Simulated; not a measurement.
C2H10B2: single-point calculation

- system: C2H10B2 (diborane 1,1-di Me)
- method: RKS PBE0-D4/def2-TZVP

The geometry comes from this level: PBE0-D4/def2-SVP.

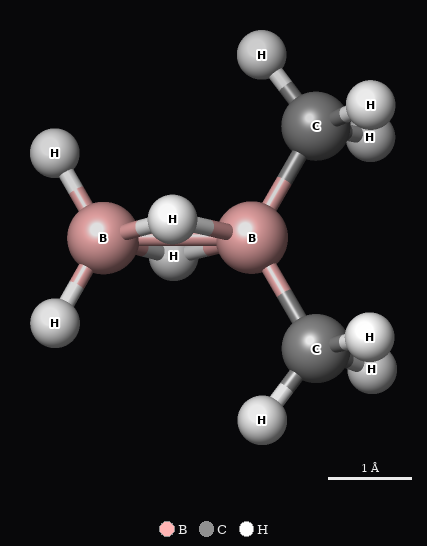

Fig. 1: The structure (ball-and-stick view, seen at a tilt).

### The input
```yaml
crystal:
  periodic: [false, false, false]
  atoms:
    - {symbol: B, position_ang: [0.019768, -0.014021, 0.059266]}
    - {symbol: C, position_ang: [-0.848722, 0.450486, 1.297169]}
    - {symbol: C, position_ang: [1.369031, -0.815402, 0.258576]}
    - {symbol: H, position_ang: [-0.775432, -0.661209, -0.852702]}
    - {symbol: B, position_ang: [-0.534756, 0.374928, -1.598795]}
    - {symbol: H, position_ang: [-1.564601, 0.984948, -1.744303]}
    - {symbol: H, position_ang: [0.132209, 0.019482, -2.538316]}
    - {symbol: H, position_ang: [0.226839, 1.045660, -0.787503]}
    - {symbol: H, position_ang: [-0.250299, 1.103685, 1.954305]}
    - {symbol: H, position_ang: [-1.130697, -0.421414, 1.910895]}
    - {symbol: H, position_ang: [-1.767793, 0.989442, 1.025996]}
    - {symbol: H, position_ang: [1.174730, -1.750730, 0.809926]}
    - {symbol: H, position_ang: [2.066539, -0.233474, 0.884067]}
    - {symbol: H, position_ang: [1.883194, -1.072381, -0.678600]}
basis:
  gaussian: {orbitals: def2-TZVP, initial_orbitals: start.molden}
hamiltonian: {xc: pbe0, dispersion: d4}
scf: {omitted_lower_state_checks: [starts]}
output: {orbitals: {seedname: orbitals}}
```

Launched with:
```bash
dft run in.yaml --threads 4 --pin off --events-out ev --progress --plain --max-ram 3916MiB
```

### The program's output
```
Functional definition: PBE0
  name "PBE0"
  cite "Adamo & Barone, J. Chem. Phys. 110, 6158 (1999) doi:10.1063/1.478522"
  cite "Perdew, Burke & Ernzerhof, Phys. Rev. Lett. 77, 3865 (1996) doi:10.1103/PhysRevLett.77.3865"
  parent pbe
  parameter a = 0.25
  parameter kappa = 0.804
  parameter beta = 0.06672455060314922
  exchange = (1 - a)*pbe_x(kappa = kappa, mu = beta*pi^2/3) + a*exact_x
  correlation = pbe_c(beta = beta)
these checks for a lower state are left out or cut short: starts
1138 factors; their error is unknown
mean field evaluation 1: about -3584.6425 eV, gradient 7.8e1 eV
mean field evaluation 2: about -3586.3633 eV, gradient 1.6e0 eV
mean field evaluation 4: about -3586.3585 eV, gradient 3.7e-1 eV
mean field evaluation 8: about -3586.3588 eV, gradient 9.6e-6 eV
mean field -3586.35876243 eV, -131.7962535980 hartree, gradient 9.6e-6 eV, S^2 0.000000; 0 other end points of the search recorded, 0 dependent functions left out
reference -3586.35879786 eV, -131.7962549000 hartree; 16, 16 occupied and 168, 168 virtual orbitals, 1138 factors
Total energy: -3586.54545509 eV, -131.8031144266 hartree
Checks for a lower state left out: starts
```

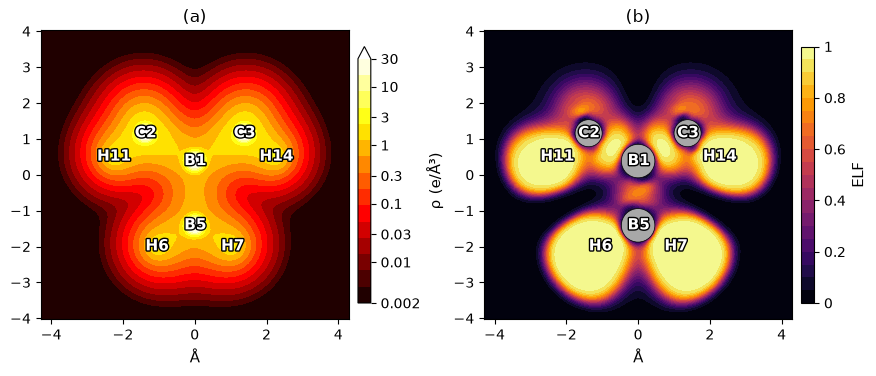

Fig. 2: (a) electron density; (b) ELF on the plane of atoms C2, B1 and B5. Grey discs, where drawn, cover atomic cores. The section cuts through B, C and H sites.

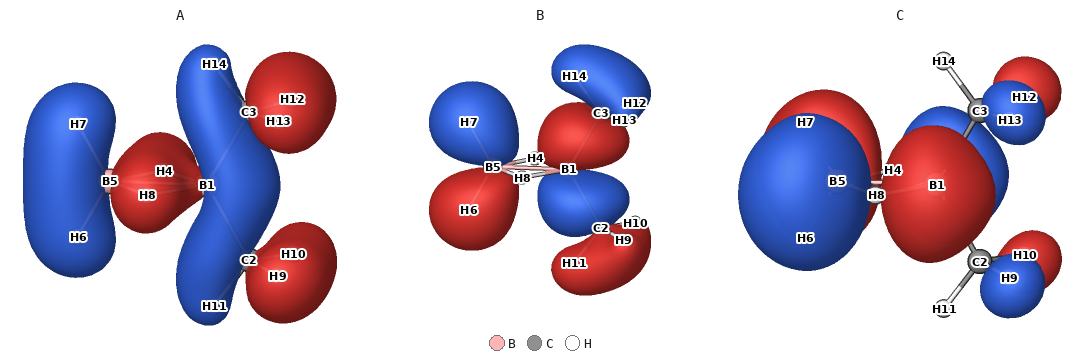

Fig. 3: Three frontier orbitals at ±0.08 Å⁻³ᐟ² (blue and red are the two phases). A is the HOMO−1 (−9.48 eV). It lies mainly on C2 (15 %), C3 (15 %), B5 (15 %) and B1 (15 %). B is the HOMO (−8.86 eV). Its weight (Hirshfeld) is mainly on C2 (20 %), C3 (20 %), B1 (15 %), B5 (15 %) and H6 (10 %). C is the LUMO (−0.34 eV). Its weight (Hirshfeld) is mainly on B5 (30 %) and B1 (25 %). The HOMO–LUMO gap is 8.52 eV between the orbital energies.

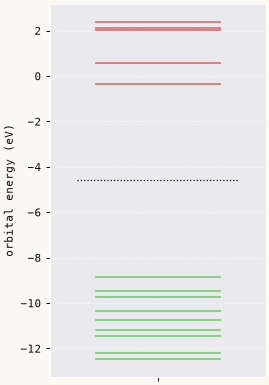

Fig. 4: Orbital energies near the frontier; the dotted line parts filled from empty levels, and levels within 0.02 eV of each other stand side by side. Highest filled −8.86 eV, lowest empty −0.34 eV, 8.52 eV apart.

### Results in brief

| quantity | value |
| --- | --- |
| outcome | converged |
| total energy | −3586.5455 eV |
| mean-field energy | −3586.3588 eV |
| dispersion energy | −0.1867 eV |
| SCF solution under orbital rotations | stable |
| HOMO | −8.86 eV |
| LUMO | −0.34 eV |
| hardware | 4 threads of Arm Neoverse V2, 23 GiB of memory available, shared host |
| wall time | 1.2 s (CPU time 4.5 s) |
| peak memory | 0.32 GiB |
